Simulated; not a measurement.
## Single-point calculation, with input and output: Sn

- system: Sn (slab, 8 atoms in the cell)
- method: DFT, PBEsol, plane waves, PAW, no spin polarisation

The structure derives from an entry of the Crystallography Open Database. Figures and captions count atoms from 1; the log counts them from 0 in places.

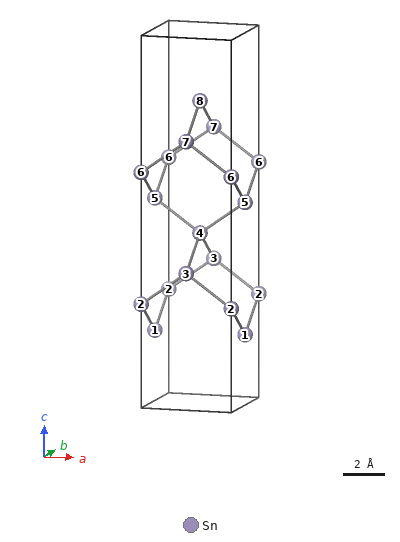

**Figure 1.** The structure (ball-and-stick view of the cell of the calculation, with the vacuum cut short, seen slightly off an axis; atoms are numbered from 1 in the order of the input).

### Input file
```yaml
crystal:
  lattice:
    - [4.6255804191, 0.0, 0.0]
    - [0.0, 4.6255804191, 0.0]
    - [0.0, 0.0, 26.4477274845]
  atoms:
    - { symbol: Sn, position: [0.0, 0.5, 0.2820889764] }
    - { symbol: Sn, position: [0.0, 0.0, 0.3450301444] }
    - { symbol: Sn, position: [0.5, 0.0, 0.4070550426] }
    - { symbol: Sn, position: [0.5, 0.5, 0.4690829173] }
    - { symbol: Sn, position: [0.0, 0.5, 0.530917084] }
    - { symbol: Sn, position: [0.0, 0.0, 0.5929449543] }
    - { symbol: Sn, position: [0.5, 0.0, 0.6549698537] }
    - { symbol: Sn, position: [0.5, 0.5, 0.7179110273] }
basis:
  ecutwfc: 420
kpoints:
  mp_grid: { grid: [5, 5, 1] }
hamiltonian:
  xc: pbesol
scf:
  occupations: { method: gaussian, width: 0.1 }
  mixing: { algorithm: anderson, beta: 0.05 }
output:
  forces: true
  eigenvalues: true
efield:
  axis: 3
  dipole_correction: true
  ramp_width: 0.04
```

Hardware: 1 thread of Arm Neoverse V2, 24 GiB of memory available, shared host.

Command:
```bash
dft run input.yaml --threads 1 --pin off --max-ram 2560MiB --backend cpu --events-out ev --progress --plain --runs-dir out
```

### Output
```
Engine: dft, aarch64-unknown-linux-gnu
Pseudopotentials: kind: paw
Pseudopotential: Sn, paw, valence charge 14, recommended cutoff 420 eV (normal), Sn.paw
Functional definition: PBEsol
  exchange = pbesol_x
  correlation = pbesol_c
Crystal: 8 atoms, lattice volume = 565.875 Å³
Basis set: ecut = 420 eV, 11049 PW (Γ), exchange–correlation on 64×64×360 points (8 copies of the dense FFT grid, shifted against one another)
Bands: 68, of which v1, the nominal top of the filled ones, is band 56 counted from 1 (55 counted from 0)
Symmetry: 4 space group operations
k-points: 9 of 25
Non-local potential: Sn, projectors of the file, l = 0: 2, l = 1: 2, l = 2: 2, l = 3: 2
PAW form: soft (Blöchl's): semilocal exchange-correlation on the pseudo side does not see the compensation charge
PAW frozen core: Sn, regenerated for the run's functional, and the local potential with it (the file was generated under x = pbe(κ = 0.804, μ = 0.2195149727645171), c = pbe(β = 0.06672455060314922))
PAW one-centre angular grid: Sn, 590 points (default); XC on 64 Gauss nodes
Initial density: superposition of atomic densities (neutral atoms: chi_scale 0, normalization atom), corrected by the library's trained network
Initial wavefunctions: pseudopotential atomic-orbital guess
Functional: x = pbesol(κ = 0.804, μ = 0.12345679012345678), c = pbesol(β = 0.046)
SCF iter   1: F=—  HF=-47595.231744 eV  |F-HF|=—  |Δ(HF+E_count)|=         —  Δρ=2.47e-3  dr2=8.44e-2  ethr=1.77e-3  p=0.000 e·Å  D=3.02e-9 V/Å  ΔV_dip=-0.00 eV  dr2_dipole=5.52e-7  V_vac-E_F(+/−)=4.73/4.73 eV  ⟨swp⟩=7.0  Hψ=2427  notcnv=0  defer=3
efield: sawtooth ramp at fractional position 0.9800 (placed from the atoms, in the widest stretch of the axis that holds none; the zero of the levels goes with the place), width 0.0400; the density the first Hamiltonian is built on has a dipole p = 0.000 e·Å; the dipole correction subtracts the counter field D = 3.02e-9 V/Å, which shifts the + side's vacuum level by -0.00 eV against the − side's; the planar-averaged density in the ramp window peaks in size at 9.1e-6 e/Å³
preconditioner: auto → LDOS  [metal: Δε(μ)=0.063 eV  Ē_g=18.875 eV  σ=0.100 eV  W_gap=0.34  n_scr=96 (ndim 8)  ℏωp=16.5 eV  f_vac=0.460  D(μ)=7.55/eV (n_scr^D=40)  β=0.05 kept]
SCF iter   2: F=—  HF=-47595.230023 eV  |F-HF|=—  |Δ(HF+E_count)|=   1.72e-3  Δρ=2.40e-3  dr2=9.05e-2  ethr=7.54e-5  p=-0.000 e·Å  D=-7.85e-7 V/Å  ΔV_dip=0.00 eV  dr2_dipole=6.14e-9  V_vac-E_F(+/−)=4.73/4.73 eV  ⟨swp⟩=1.8  Hψ=743  notcnv=0  defer=4  κ⁻¹=1.0e0(r=1)
SCF iter   3: F=—  HF=-47595.240430 eV  |F-HF|=—  |Δ(HF+E_count)|=   1.04e-2  Δρ=3.16e-3  dr2=1.36e-1  ethr=7.54e-5  p=-0.000 e·Å  D=-1.32e-6 V/Å  ΔV_dip=0.00 eV  dr2_dipole=7.63e-9  V_vac-E_F(+/−)=4.74/4.74 eV  ⟨swp⟩=1.0  Hψ=557  notcnv=0  defer=4  κ⁻¹=2.0e-2(r=2)
SCF iter   4: F=—  HF=-47595.216090 eV  |F-HF|=—  |Δ(HF+E_count)|=   2.43e-2  Δρ=7.91e-4  dr2=1.24e-2  ethr=7.54e-5  p=0.000 e·Å  D=1.01e-6 V/Å  ΔV_dip=-0.00 eV  dr2_dipole=1.06e-9  V_vac-E_F(+/−)=4.69/4.69 eV  ⟨swp⟩=2.0  Hψ=1114  notcnv=0  defer=4  κ⁻¹=9.1e-6(r=3)
SCF iter   5: F=—  HF=-47595.216593 eV  |F-HF|=—  |Δ(HF+E_count)|=   5.03e-4  Δρ=7.36e-4  dr2=1.39e-2  ethr=1.10e-5  p=0.000 e·Å  D=6.52e-7 V/Å  ΔV_dip=-0.00 eV  dr2_dipole=1.86e-9  V_vac-E_F(+/−)=4.68/4.68 eV  ⟨swp⟩=2.1  Hψ=1025  notcnv=0  defer=4  κ⁻¹=5.1e-6(r=4)
SCF iter   6: F=—  HF=-47595.214849 eV  |F-HF|=—  |Δ(HF+E_count)|=   1.74e-3  Δρ=3.26e-4  dr2=1.62e-3  ethr=1.10e-5  p=0.000 e·Å  D=1.30e-6 V/Å  ΔV_dip=-0.00 eV  dr2_dipole=9.21e-10  V_vac-E_F(+/−)=4.65/4.65 eV  ⟨swp⟩=2.0  Hψ=640  notcnv=0  defer=4  κ⁻¹=2.3e-6(r=5)
SCF iter   7: F=—  HF=-47595.214951 eV  |F-HF|=—  |Δ(HF+E_count)|=   1.02e-4  Δρ=1.72e-4  dr2=6.89e-4  ethr=1.44e-6  p=0.000 e·Å  D=1.20e-6 V/Å  ΔV_dip=-0.00 eV  dr2_dipole=7.67e-10  V_vac-E_F(+/−)=4.65/4.65 eV  ⟨swp⟩=1.6  Hψ=752  notcnv=0  defer=4  κ⁻¹=1.0e-6(r=6)
SCF iter   8: F=—  HF=-47595.215032 eV  |F-HF|=—  |Δ(HF+E_count)|=   8.05e-5  Δρ=1.21e-4  dr2=1.97e-4  ethr=6.15e-7  p=0.000 e·Å  D=1.11e-6 V/Å  ΔV_dip=-0.00 eV  dr2_dipole=6.00e-10  V_vac-E_F(+/−)=4.64/4.64 eV  ⟨swp⟩=2.0  Hψ=612  notcnv=0  defer=4  κ⁻¹=2.8e-7(r=7)
SCF iter   9: F=—  HF=-47595.215070 eV  |F-HF|=—  |Δ(HF+E_count)|=   3.83e-5  Δρ=7.14e-5  dr2=6.83e-5  ethr=1.76e-7  p=0.000 e·Å  D=8.64e-7 V/Å  ΔV_dip=-0.00 eV  dr2_dipole=1.78e-10  V_vac-E_F(+/−)=4.64/4.64 eV  ⟨swp⟩=2.0  Hψ=868  notcnv=0  defer=4  κ⁻¹=7.8e-8(r=7)
SCF iter  10: F=—  HF=-47595.215141 eV  |F-HF|=—  |Δ(HF+E_count)|=   7.09e-5  Δρ=8.50e-5  dr2=7.40e-5  ethr=6.10e-8  p=0.000 e·Å  D=8.47e-7 V/Å  ΔV_dip=-0.00 eV  dr2_dipole=1.12e-10  V_vac-E_F(+/−)=4.64/4.64 eV  ⟨swp⟩=2.0  Hψ=1109  notcnv=0  defer=44  κ⁻¹=1.7e-7(r=7)
SCF iter  11: F=—  HF=-47595.215145 eV  |F-HF|=—  |Δ(HF+E_count)|=   3.83e-6  Δρ=2.07e-5  dr2=2.64e-6  ethr=6.10e-8  p=0.000 e·Å  D=4.42e-7 V/Å  ΔV_dip=-0.00 eV  dr2_dipole=2.23e-10  V_vac-E_F(+/−)=4.64/4.64 eV  ⟨swp⟩=2.2  Hψ=1060  notcnv=0  defer=44  κ⁻¹=2.8e-8(r=7)
SCF iter  12: F=—  HF=-47595.215145 eV  |F-HF|=—  |Δ(HF+E_count)|=   5.00e-7  Δρ=1.59e-5  dr2=2.03e-6  ethr=2.36e-9  p=0.000 e·Å  D=4.59e-7 V/Å  ΔV_dip=-0.00 eV  dr2_dipole=1.18e-10  V_vac-E_F(+/−)=4.64/4.64 eV  ⟨swp⟩=3.0  Hψ=1086  notcnv=0  defer=44  κ⁻¹=7.3e-7(r=7)
SCF iter  13: F=—  HF=-47595.215148 eV  |F-HF|=—  |Δ(HF+E_count)|=   2.28e-6  Δρ=4.65e-6  dr2=3.45e-7  ethr=1.81e-9  p=0.000 e·Å  D=1.76e-7 V/Å  ΔV_dip=-0.00 eV  dr2_dipole=1.65e-12  V_vac-E_F(+/−)=4.64/4.64 eV  ⟨swp⟩=3.0  Hψ=1109  notcnv=0  defer=44  κ⁻¹=1.2e-6(r=7)
SCF iter  14: F=—  HF=-47595.215148 eV  |F-HF|=—  |Δ(HF+E_count)|=   1.06e-7  Δρ=4.79e-6  dr2=1.48e-7  ethr=3.08e-10  p=0.000 e·Å  D=1.66e-7 V/Å  ΔV_dip=-0.00 eV  dr2_dipole=9.14e-14  V_vac-E_F(+/−)=4.64/4.64 eV  ⟨swp⟩=2.0  Hψ=602  notcnv=0  defer=44  κ⁻¹=8.5e-7(r=7)
SCF iter  15: F=-47595.215148 eV  HF=-47595.215148 eV  |F-HF|=5.10e-8  |Δ(HF+E_count)|=   1.48e-7  Δρ=1.48e-6  dr2=8.91e-9  ethr=8.93e-11  p=0.000 e·Å  D=9.48e-8 V/Å  ΔV_dip=-0.00 eV  dr2_dipole=8.86e-13  V_vac-E_F(+/−)=4.64/4.64 eV  ⟨swp⟩=13.7  Hψ=2811  notcnv=0
SCF 1 converged in 15 iterations: F = -47595.215148 eV  dr2 = 8.91e-9
  greatest PAW one-centre occupation: 0.992 electrons in one spin orbital (limit 2), on the Sn atom at site 7 (counted from 0), in its partial waves of l = 2
```

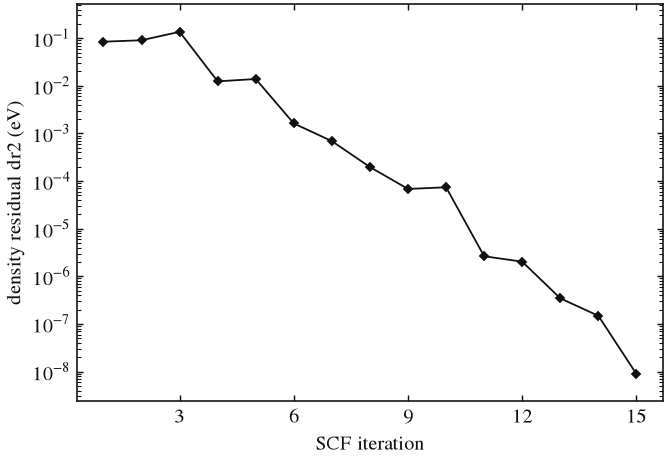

**Figure 2.** Convergence of the self-consistent field: density residual dr2 against the SCF iteration. The residual falls almost steadily, with no more than small rises.

```
SCF converged after 15 iterations
Stability not checked: this state was not tested for a lower state beside it, because the mixer in use, unlike msr1, does not test its closes by its own steps (another_mixer; see scf.mixing.algorithm and scf.lower_state_search)
Free energy (F): -47595.215148 eV
Harris-Foulkes:  -47595.215148 eV  (|F-HF|=5.10e-8)
Internal energy: -47595.179408 eV  (E = F + TS)
E sigma→0 (E₀):  -47595.197278 eV
Entropy (-TS):   -0.035740 eV (-4.468 meV/atom)
Fermi energy:    1.136628 eV
Dipole field:    D = -0.000001 V/Å  (p = -0.000002 e·Å, saw-weighted, corrected)
Work function:   Φ+ = 4.6383 eV   Φ− = 4.6382 eV
Levels:          The Fermi level and band energies are counted from a zero that moves with the ramp; work functions are not
--- Per-component energies (eV) ---
  E_band       = -1683.117798
  E_kinetic    = 1494.273784
  E_local      = -68966.014099  (includes V_loc(G=0)·N_el)
  E_nonlocal   = -243.626902
  E_hartree    = 34821.026074
  E_xc         = -3027.938664
  E_vxc        = -767.565270  (∫ρ·V_xc dr)
  E_paw        = -32523.321717  (= ΣΔE_a)
  E_vpaw       = -2842.241165  (= ΣTr[D̂ρ^β])
  E_aug_tail   = -0.000003  (compensation charges beyond the density's cutoff)
  E_efield     = 0.000000  (sawtooth field / dipole correction)
  E_vefield    = -0.000000  (∫n·V_field dr)
  E_ewald      = 20848.143403
  E_core_change = 2.278718  (= ΣΔE_core)
  E_smearing   = -0.035740  (= −TS)
  E_closure    = -0.000000  (closes the sum)
  Σ components = -47595.215148   (vs F -47595.215148, Δ=0.00e0)
--- Forces (eV/Å), atoms counted from 1 ---
  atom   1  Sn     0.00000000     0.00000000    -0.00049495
  atom   2  Sn     0.00000000     0.00000000     0.02898134
  atom   3  Sn     0.00000000     0.00000000    -0.08700592
  atom   4  Sn     0.00000000     0.00000000     0.05991680
  atom   5  Sn     0.00000000     0.00000000    -0.05991734
  atom   6  Sn     0.00000000     0.00000000     0.08700663
  atom   7  Sn     0.00000000     0.00000000    -0.02898072
  atom   8  Sn     0.00000000     0.00000000     0.00049408
  max |Σ_I F_I| component: 7.86e-8 eV/Å
--- Band table (eV; the first three rows and the last of 9) ---
  k-point 0: bands = ["-20.2057", "-20.1835", "-20.1721", "-20.1407", "-20.1169", "-20.1031", "-20.0943", "-20.0644", "-20.0630", "-20.0524", "-20.0016", "-19.9858", "-19.9726", "-19.9680", "-19.9677", "-19.9453", "-19.9295", "-19.9285", "-19.9173", "-19.8985", "-19.8970", "-19.8969", "-19.8571", "-19.8379", "-19.8231", "-19.8160", "-19.8109", "-19.8032", "-19.7658", "-19.7553", "-19.6496", "-19.6487", "-19.6151", "-19.6131", "-19.6125", "-19.6122", "-19.6048", "-19.6042", "-19.5438", "-19.5436", "-8.8033", "-8.2251", "-7.4205", "-6.3846", "-5.0971", "-3.6005", "-2.0084", "-0.7122", "-0.6893", "-0.4342", "-0.1243", "-0.0677", "0.6122", "0.7765", "1.2843", "1.6969", "2.3079", "2.3236", "2.5213", "2.6612", "2.8670", "3.0177", "3.1085", "3.2176", "3.4041", "4.1572", "5.0563", "5.3638"]
  k-point 1: bands = ["-20.2172", "-20.1839", "-20.1747", "-20.1384", "-20.1120", "-20.1070", "-20.1024", "-20.0470", "-20.0412", "-20.0359", "-19.9971", "-19.9956", "-19.9911", "-19.9698", "-19.9533", "-19.9373", "-19.9338", "-19.9331", "-19.9165", "-19.9031", "-19.8988", "-19.8981", "-19.8422", "-19.8360", "-19.8343", "-19.8262", "-19.8195", "-19.7987", "-19.7519", "-19.7481", "-19.6535", "-19.6527", "-19.6243", "-19.6241", "-19.6172", "-19.6160", "-19.6091", "-19.6080", "-19.5333", "-19.5330", "-8.5586", "-8.0011", "-7.2398", "-6.1161", "-5.3075", "-3.9989", "-2.7819", "-1.7346", "-1.3697", "-0.6465", "-0.4783", "0.0927", "0.2525", "0.8153", "0.9950", "1.1890", "2.4162", "2.6250", "2.8259", "2.8312", "3.0447", "3.8642", "4.0760", "4.1263", "4.7542", "4.7564", "4.8606", "5.1296"]
  k-point 2: bands = ["-20.2117", "-20.1790", "-20.1636", "-20.1607", "-20.1259", "-20.1126", "-20.1124", "-20.0332", "-20.0107", "-20.0063", "-20.0000", "-19.9990", "-19.9946", "-19.9861", "-19.9488", "-19.9393", "-19.9319", "-19.9133", "-19.9075", "-19.9033", "-19.9015", "-19.8919", "-19.8505", "-19.8501", "-19.8295", "-19.8282", "-19.8192", "-19.8118", "-19.7493", "-19.7393", "-19.6766", "-19.6760", "-19.6182", "-19.6171", "-19.6072", "-19.6069", "-19.6061", "-19.6048", "-19.5406", "-19.5400", "-7.8844", "-7.4809", "-7.1494", "-5.6027", "-5.5703", "-4.6618", "-4.1717", "-3.5424", "-1.4149", "-0.4514", "-0.4373", "0.0699", "0.4088", "0.5627", "0.6519", "0.6523", "2.1602", "2.2542", "2.8035", "3.0211", "3.0305", "4.5968", "4.6088", "4.7488", "4.7929", "4.9421", "5.1244", "5.7829"]
  k-point 8: bands = ["-20.2117", "-20.2095", "-20.1778", "-20.1752", "-20.1044", "-20.0941", "-20.0669", "-20.0292", "-20.0095", "-20.0004", "-19.9913", "-19.9860", "-19.9755", "-19.9521", "-19.9412", "-19.9405", "-19.9318", "-19.9138", "-19.9101", "-19.9067", "-19.9062", "-19.9035", "-19.8927", "-19.8866", "-19.8362", "-19.8309", "-19.8246", "-19.8172", "-19.7440", "-19.7266", "-19.6903", "-19.6899", "-19.6224", "-19.6210", "-19.6173", "-19.6160", "-19.5937", "-19.5935", "-19.5232", "-19.5230", "-6.9131", "-6.5787", "-6.2120", "-5.8740", "-5.5273", "-5.1365", "-4.7411", "-4.6668", "-1.5869", "-1.5299", "-1.0355", "-0.8643", "-0.7953", "-0.7075", "0.5438", "0.5941", "1.0421", "1.0850", "2.9407", "3.1719", "3.2101", "3.3109", "4.3803", "4.4512", "5.0465", "5.1628", "6.2733", "6.3768"]
```

### Summary

| quantity | value |
| --- | --- |
| outcome | converged |
| electrons treated | 112 |
| free energy | −47595.2151 eV |
| Fermi energy | 1.137 eV |
| gap on the k-point mesh | none (metallic) |
| largest force (length of the vector) | 0.087 eV/Å |
| wall time | 37 s |
| peak memory | 0.7 GiB |

Settings chosen away from the usual ones: scf.mixing.algorithm set to anderson; scf.mixing.beta set to 0.05; kpoints.mp_grid.grid set to [5, 5, 1] (from [8, 8, 1]). These settings are looser than, or depart from, a standard set-up, so the numbers are not reference values for this system.
